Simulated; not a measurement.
# Au: thermal expansion from first principles

Gold (Au), cubic, space group Fm3̄m (No. 225), with a = 4.048 Å. Computed with LDA phonons from the program in the quasi-harmonic approximation.

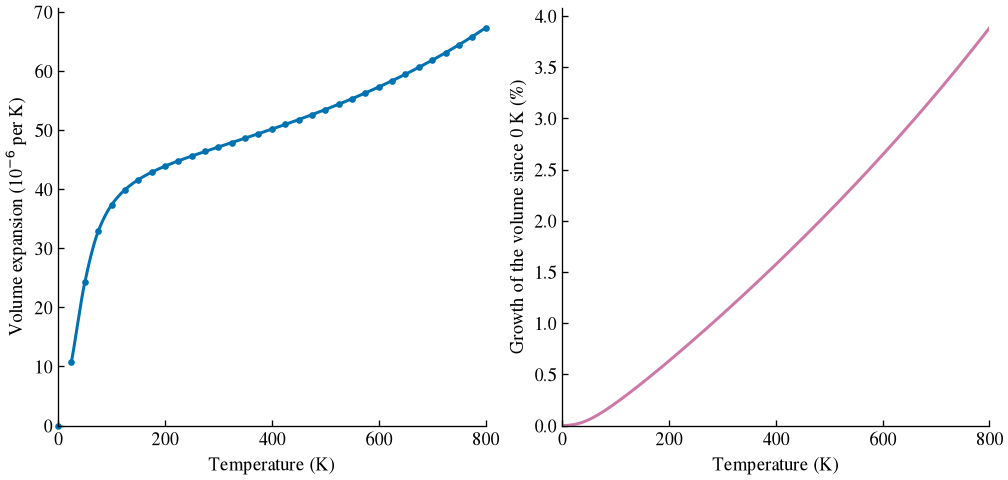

At 300 K the volume grows by 47.1 × 10⁻⁶ per kelvin, which is 15.7 × 10⁻⁶ for a length. From 0 to 800 K the volume grows by 3.88 % in all. The quasi-harmonic approximation behind this lets the phonons depend on the volume and on nothing else, which fails near melting.

Cost of the run (DFPT phonons, LDA, Au, 1 atom, k-mesh 20×20×20, cutoff 420 eV, q-mesh 4×4×4): 80 s of wall time on 8 threads of Arm Neoverse V2, shared host.
